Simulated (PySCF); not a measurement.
# N-methylformamide (C2H5NO): spin-spin couplings and electronic excitations at several levels of theory, part 3 of 3

PySCF 2.14.0. Atoms count from 0. Earlier steps stand in the parts before.

## 12. TDDFT and polarisability: CAM-B3LYP/def2-SVPD

Job settings and geometry (Å):

```
{"job": {"kind": "uv", "xc": "CAM-B3LYP", "basis": "def2-SVPD", "ip": true}, "charge": 0, "multiplicity": 1}
C     -1.087171     0.009916    -0.062496
N      0.273726    -0.366469    -0.352706
C      1.319986     0.194926     0.296333
O      1.222763     1.041080     1.154592
H     -1.234663     1.093218    -0.195668
H     -1.360348    -0.234362     0.976764
H     -1.765520    -0.524911    -0.739367
H      0.462176    -1.070196    -1.053143
H      2.301791    -0.212641    -0.049950
```

With the program's defaults for keys left out, this is: TDDFT CAM-B3LYP/def2-SVPD, vertical, gas phase, core orbitals frozen in the response.

Output:

```text
coarse grid: 7424 points
cycle   1  E = -208.7932227421  dE =  5.867e-01  |g| = 8.074e-01  |ddm| = 3.801e+00
cycle   2  E = -208.4904328117  dE =  3.028e-01  |g| = 1.512e+00  |ddm| = 2.189e+00
cycle   3  E = -208.9311593198  dE = -4.407e-01  |g| = 7.502e-02  |ddm| = 1.522e+00
cycle   4  E = -208.9317649399  dE = -6.056e-04  |g| = 6.007e-02  |ddm| = 1.219e-01
cycle   5  E = -208.9324945549  dE = -7.296e-04  |g| = 5.900e-03  |ddm| = 5.374e-02
cycle   6  E = -208.9325079321  dE = -1.338e-05  |g| = 2.175e-03  |ddm| = 1.493e-02
cycle   7  E = -208.9325097352  dE = -1.803e-06  |g| = 8.070e-04  |ddm| = 6.490e-03
final grid: 71480 points
cycle   8  E = -208.9719437630  dE = -1.749e-05  |g| = 3.599e-03  |ddm| = 3.475e-02
cycle   9  E = -208.9719417922  dE =  1.971e-06  |g| = 4.978e-03  |ddm| = 7.907e-03
cycle  10  E = -208.9719466768  dE = -4.885e-06  |g| = 6.993e-04  |ddm| = 3.982e-03
cycle  11  E = -208.9719467759  dE = -9.909e-08  |g| = 1.542e-04  |ddm| = 7.318e-04
cycle  12  E = -208.9719467811  dE = -5.200e-09  |g| = 6.902e-05  |ddm| = 2.607e-04
cycle  13  E = -208.9719467821  dE = -1.000e-09  |g| = 1.251e-05  |ddm| = 7.560e-05
cycle  14  E = -208.9719467821  dE = -6.230e-11  |g| = 4.026e-06  |ddm| = 2.737e-05
converged SCF energy = -208.9719467821

Static polarisability (au): isotropic 38.559, principal 29.214 40.441 46.022

Singlet excitations
state   eV       nm        f      main configurations
  1   5.7313    216.3   0.00148   H-1->L+1 0.85, H->L+1 0.13
  2   6.8003    182.3   0.00090   H->L 0.83, H-1->L 0.10
  3   7.1552    173.3   0.04788   H-1->L 0.53, H->L+1 0.28
  4   7.6521    162.0   0.21545   H->L+1 0.52, H-1->L 0.23
  5   7.8282    158.4   0.02729   H->L+2 0.78, H-1->L+2 0.09
  6   8.1744    151.7   0.06069   H-1->L+2 0.75, H-1->L+4 0.09, H->L+2 0.09
  7   8.4429    146.9   0.00682   H->L+3 0.82, H-1->L+3 0.09
  8   8.5908    144.3   0.02523   H-1->L+3 0.73, H-1->L 0.08
  9   9.0750    136.6   0.00093   H->L+4 0.77, H-1->L+4 0.09
 10   9.2420    134.2   0.00465   H-1->L+5 0.74, H->L+5 0.17

Triplet excitations (Tamm-Dancoff, eV): 5.2136 5.3591 6.6153 7.0894
Vertical ionisation energy (delta-SCF) = 10.0493 eV
```

It took 33 s on 1 thread of Arm Neoverse V1, shared host; peak memory 0.55 GiB.

Key values: HOMO -9.04 eV, LUMO 1.09 eV; lowest singlet 5.73 eV.

## 13. TDDFT and polarisability: wB97X-D/def2-SVPD

Settings changed since step 12:

```diff
@@ -1,2 +1,2 @@
-{"job": {"kind": "uv", "xc": "CAM-B3LYP", "basis": "def2-SVPD", "ip": true}, "charge": 0, "multiplicity": 1}
+{"job": {"kind": "uv", "xc": "wB97X-D", "basis": "def2-SVPD", "ip": true}, "charge": 0, "multiplicity": 1}
 C     -1.087171     0.009916    -0.062496
```

With the program's defaults for keys left out, this is: TDDFT wB97X-D/def2-SVPD, vertical, gas phase, core orbitals frozen in the response.

Output:

```text
coarse grid: 7424 points
cycle   1  E = -208.8209835501  dE =  5.965e-01  |g| = 8.161e-01  |ddm| = 3.609e+00
cycle   2  E = -208.6107964818  dE =  2.102e-01  |g| = 1.366e+00  |ddm| = 1.896e+00
cycle   3  E = -208.9632692325  dE = -3.525e-01  |g| = 6.447e-02  |ddm| = 1.189e+00
cycle   4  E = -208.9638381524  dE = -5.689e-04  |g| = 4.736e-02  |ddm| = 1.083e-01
cycle   5  E = -208.9642951264  dE = -4.570e-04  |g| = 6.000e-03  |ddm| = 4.341e-02
cycle   6  E = -208.9643108728  dE = -1.575e-05  |g| = 2.007e-03  |ddm| = 1.531e-02
cycle   7  E = -208.9643128740  dE = -2.001e-06  |g| = 7.088e-04  |ddm| = 6.379e-03
final grid: 71480 points
cycle   8  E = -208.9969742936  dE = -6.307e-05  |g| = 4.041e-03  |ddm| = 6.357e-02
cycle   9  E = -208.9969754961  dE = -1.202e-06  |g| = 4.126e-03  |ddm| = 1.028e-02
cycle  10  E = -208.9969789372  dE = -3.441e-06  |g| = 7.621e-04  |ddm| = 3.661e-03
cycle  11  E = -208.9969790460  dE = -1.088e-07  |g| = 4.863e-04  |ddm| = 1.233e-03
cycle  12  E = -208.9969790951  dE = -4.913e-08  |g| = 8.347e-05  |ddm| = 7.418e-04
cycle  13  E = -208.9969790975  dE = -2.324e-09  |g| = 3.003e-05  |ddm| = 1.638e-04
cycle  14  E = -208.9969790979  dE = -3.922e-10  |g| = 7.870e-06  |ddm| = 9.722e-05
converged SCF energy = -208.9969790979

Static polarisability (au): isotropic 38.471, principal 29.261 40.289 45.862

Singlet excitations
state   eV       nm        f      main configurations
  1   5.7731    214.8   0.00147   H->L+1 0.84, H-1->L+1 0.15
  2   7.1127    174.3   0.00126   H-1->L 0.76, H->L 0.16
  3   7.3283    169.2   0.09163   H-1->L+1 0.45, H->L 0.32, H->L+1 0.08
  4   7.8028    158.9   0.18461   H->L 0.37, H-1->L+1 0.34
  5   8.1415    152.3   0.03003   H-1->L+2 0.69, H->L+2 0.15
  6   8.4490    146.7   0.06831   H->L+2 0.64, H-1->L+2 0.14, H->L+4 0.11
  7   8.7806    141.2   0.00621   H-1->L+3 0.71, H->L+3 0.17
  8   8.9137    139.1   0.02639   H->L+3 0.63, H-1->L+3 0.15, H->L 0.09
  9   9.3540    132.5   0.00229   H-1->L+4 0.68, H->L+4 0.14
 10   9.5221    130.2   0.00536   H->L+5 0.82, H-1->L+5 0.10

Triplet excitations (Tamm-Dancoff, eV): 5.2989 5.4624 6.9997 7.4082
Vertical ionisation energy (delta-SCF) = 10.0028 eV
```

Wall time 40 s (1 thread of Arm Neoverse V1, shared host); peak memory 0.54 GiB.

In short: HOMO -9.51 eV, LUMO 2.13 eV; lowest singlet 5.77 eV.

## 14. TDDFT and polarisability: LC-wPBE/def2-SVPD

Settings changed since step 13:

```diff
@@ -1,2 +1,2 @@
-{"job": {"kind": "uv", "xc": "wB97X-D", "basis": "def2-SVPD", "ip": true}, "charge": 0, "multiplicity": 1}
+{"job": {"kind": "uv", "xc": "LC-wPBE", "basis": "def2-SVPD", "ip": true}, "charge": 0, "multiplicity": 1}
 C     -1.087171     0.009916    -0.062496
```

With the program's defaults for keys left out, this is: TDDFT LC-wPBE/def2-SVPD, vertical, gas phase, core orbitals frozen in the response.

Output:

```text
coarse grid: 7424 points
cycle   1  E = -208.7520085586  dE =  6.455e-01  |g| = 8.359e-01  |ddm| = 3.574e+00
cycle   2  E = -208.6160699599  dE =  1.359e-01  |g| = 1.253e+00  |ddm| = 1.747e+00
cycle   3  E = -208.9020310437  dE = -2.860e-01  |g| = 5.564e-02  |ddm| = 1.059e+00
cycle   4  E = -208.9026701291  dE = -6.391e-04  |g| = 3.842e-02  |ddm| = 1.030e-01
cycle   5  E = -208.9029866401  dE = -3.165e-04  |g| = 7.160e-03  |ddm| = 4.201e-02
cycle   6  E = -208.9030146311  dE = -2.799e-05  |g| = 2.598e-03  |ddm| = 2.018e-02
cycle   7  E = -208.9030192243  dE = -4.593e-06  |g| = 9.640e-04  |ddm| = 8.388e-03
final grid: 71480 points
cycle   8  E = -208.9403659011  dE = -1.496e-05  |g| = 4.331e-03  |ddm| = 3.131e-02
cycle   9  E = -208.9403648978  dE =  1.003e-06  |g| = 5.276e-03  |ddm| = 8.185e-03
cycle  10  E = -208.9403700607  dE = -5.163e-06  |g| = 5.189e-04  |ddm| = 3.873e-03
cycle  11  E = -208.9403701608  dE = -1.000e-07  |g| = 2.185e-04  |ddm| = 7.082e-04
cycle  12  E = -208.9403701763  dE = -1.547e-08  |g| = 7.441e-05  |ddm| = 4.192e-04
cycle  13  E = -208.9403701390  dE =  3.730e-08  |g| = 2.193e-05  |ddm| = 1.268e-04
cycle  14  E = -208.9403701393  dE = -3.621e-10  |g| = 5.082e-06  |ddm| = 6.705e-05
converged SCF energy = -208.9403701393

Static polarisability (au): isotropic 37.609, principal 28.617 39.237 44.974

Singlet excitations
state   eV       nm        f      main configurations
  1   5.7348    216.2   0.00131   H-1->L+2 0.59, H->L+2 0.32
  2   7.4228    167.0   0.00129   H->L 0.58, H-1->L 0.28
  3   7.5517    164.2   0.16240   H->L+2 0.44, H-1->L+2 0.28, H-1->L 0.11
  4   8.0462    154.1   0.12031   H-1->L 0.37, H->L 0.19, H->L+2 0.13
  5   8.5265    145.4   0.03237   H->L+1 0.44, H-1->L+1 0.21, H->L+3 0.09
  6   8.9112    139.1   0.08612   H-1->L+1 0.38, H->L+1 0.18, H-1->L+4 0.14
  7   9.1333    135.7   0.00471   H->L+3 0.49, H-1->L+3 0.24, H->L+1 0.11
  8   9.4245    131.6   0.01923   H-1->L+3 0.40, H->L+3 0.20, H-1->L 0.12
  9   9.7160    127.6   0.00018   H-1->L+5 0.40, H->L+4 0.28, H->L+5 0.10
 10   9.7543    127.1   0.00838   H-1->L+4 0.24, H->L+5 0.24, H->L+4 0.14

Triplet excitations (Tamm-Dancoff, eV): 5.1817 5.4275 7.1964 7.6823
Vertical ionisation energy (delta-SCF) = 10.2143 eV
```

Wall time 50 s (1 thread of Arm Neoverse V1, shared host); peak memory 0.52 GiB.

In short: HOMO -10.35 eV, LUMO 2.19 eV; lowest singlet 5.73 eV.

## 15. Side by side: spin-spin couplings

Couplings (Hz), each a mean over the pairs like the one named, with basis size and wall time:

| run | C2–H8 | C0–H4 | N1–H7 | C2–O3 | N1–H8 | N1–C2 | H4–H5 | functions | time |
| --- | --- | --- | --- | --- | --- | --- | --- | --- | --- |
| B3LYP/def2-TZVP | 185.0 | 136.2 | -90.5 | 30.3 | -20.0 | -14.6 | -12.0 | 154 | 14 s |
| B3LYP/cc-pVTZ | 174.9 | 128.1 | -84.6 | 15.2 | -18.5 | -15.8 | -11.2 | 190 | 18 s |
| B3LYP/6-31G* | 186.9 | 150.4 | -88.3 | 8.1 | -17.6 | -19.5 | -15.0 | 66 | 5.2 s |

## 16. Side by side: electronic excitations

Excitations and ground-state properties, with basis size and wall time:

| run | lowest singlet (eV) | brightest (eV) | f | gap (eV) | α (Å³) | μ (D) | functions | time |
| --- | --- | --- | --- | --- | --- | --- | --- | --- |
| HF/def2-SVPD | 6.49 | 8.34 | 0.232 | 13.33 | 5.26 | 4.31 | 123 | 4.8 s |
| LDA/def2-SVPD | 5.47 | 7.10 | 0.196 | 5.23 | 6.10 | 4.05 | 123 | 17 s |
| PBE/def2-SVPD | 5.53 | 7.18 | 0.164 | 5.33 | 6.04 | 3.97 | 123 | 24 s |
| B3LYP/def2-SVPD | 5.68 | 7.49 | 0.170 | 7.47 | 5.82 | 4.07 | 123 | 24 s |
| PBE0/def2-SVPD | 5.74 | 7.55 | 0.202 | 8.04 | 5.74 | 4.07 | 123 | 26 s |
| BHandHLYP/def2-SVPD | 5.96 | 8.05 | 0.164 | 9.84 | 5.54 | 4.17 | 123 | 21 s |
| CAM-B3LYP/def2-SVPD | 5.73 | 7.65 | 0.215 | 10.13 | 5.71 | 4.12 | 123 | 33 s |
| wB97X-D/def2-SVPD | 5.77 | 7.80 | 0.185 | 11.64 | 5.70 | 4.11 | 123 | 40 s |
| LC-wPBE/def2-SVPD | 5.73 | 7.55 | 0.162 | 12.54 | 5.57 | 4.13 | 123 | 50 s |

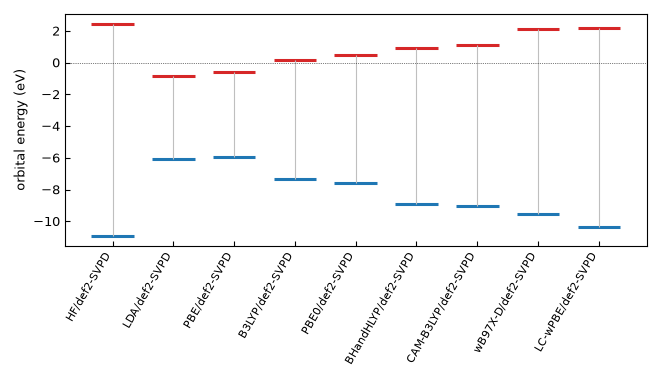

HOMO (blue) and LUMO (red) run by run.

Measured dipole: 3.83 D (gas; NIST CCCBDB Release 22 (SRD 101), experimental dipoles).

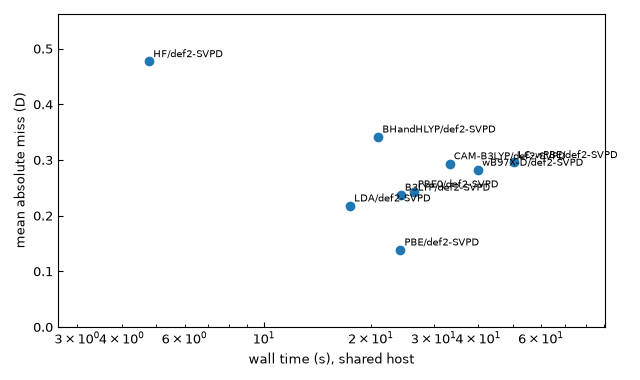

Cost against miss for the measured dipole.

## 17. Summary of results

What follows sums up all 3 parts.

| quantity | value |
| --- | --- |
| rotational constants (main isotopes) | 19.67, 6.30, 4.92 GHz |
| largest coupling of the table (B3LYP/def2-TZVP) | 1J(C,H) C2–H8, 185.0 Hz |
| lowest singlet (HF/def2-SVPD) | 6.49 eV (191 nm), f = 0.002 |
| brightest single state of those computed | state 3, 8.34 eV, f = 0.232 |
| lowest triplet | 5.73 eV |
| range of J(C2,H8), mean over like pairs | 174.9 to 186.9 Hz |
| range of the lowest singlet | 5.47 to 6.49 eV |

What this shows: Single values in the summary come from the first run of each kind that ended normally (B3LYP/def2-TZVP; HF/def2-SVPD), which need not be the best level. The start was shaken at random, so part of the energy gained undoes that. Over 8 steps the energy fell by 0.559 eV; of the close pairs, C0–N1 changed most, 1.354 to 1.442 Å. No frequency check was run at this level, so the end point may be a saddle. Of the pairs tabulated at B3LYP/def2-TZVP, C2–H8 couples most strongly (185.0 Hz; Fermi contact 184.2 Hz). Couplings across rotatable bonds belong to this one conformer; where others are populated, the observed values are averages. The first singlet state (HOMO−1→LUMO+3 0.64, HOMO−1→LUMO+5 0.26) lies at 6.49 eV and is weak; of the 10 states computed, the strongest absorption comes from state 3 at 8.34 eV. The lowest triplet lies 0.76 eV below the lowest singlet (triplets in Tamm-Dancoff, singlets in full TDDFT). The dipole moment, 4.31 D, compares with 3.83 D measured. The coupling C2–H8, as a mean over pairs of its kind, runs from 174.9 Hz (B3LYP/cc-pVTZ) to 186.9 Hz (B3LYP/6-31G*). The lowest singlet runs from 5.47 eV (LDA/def2-SVPD) to 6.49 eV (HF/def2-SVPD), while the orbital gap spans 5.23 to 13.33 eV: the excitation energy moves far less from run to run than the orbital gap does. The lowest state need not be the same one in every run. For the measured dipole, PBE/def2-SVPD misses least (0.14 D, 24 s) and HF/def2-SVPD most (0.48 D, 4.8 s). Couplings from bases without tight functions are rough. One molecule ranks no method: errors cancel, and vibration and temperature are missing from all runs.
